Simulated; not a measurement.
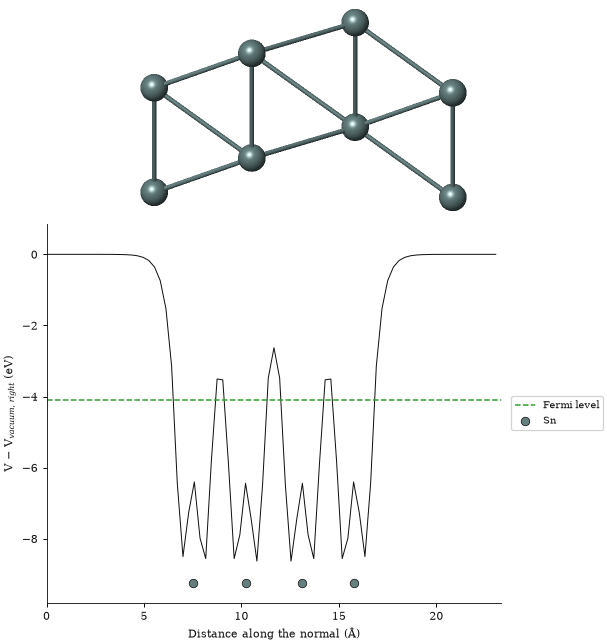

Plane-averaged electrostatic potential energy of an electron across the slab; circles at the bottom mark the heights of the atoms (positions after relaxation). The structure is drawn too.

The material is a (101) slab cut from Sn (I4/mmm), 4 atoms in the cell.

Computed with an electronic-structure code: DFT PBE, scalar-relativistic, plane waves, PAW, no spin polarisation, 12×12×1 k mesh, Gaussian smearing of 0.1 eV.

Read off the work function of each face.

Answer. The work function is 4.09 eV, the same on both faces. The two vacuum levels agree, so the slab has no net dipole along its normal.

How thick are slab and vacuum?

Answer. The outermost atoms are 8.3 Å apart, which leaves 15.1 Å of vacuum in a cell 23.3 Å high.

Cost: the PBE relaxation behind this (4 atoms in its input) took 2.6 min (wall time) on one thread of Intel Xeon Platinum 8488C (Sapphire Rapids), with a peak memory of 0.61 GiB. The host was shared, so the time is rough. The program was a development build.
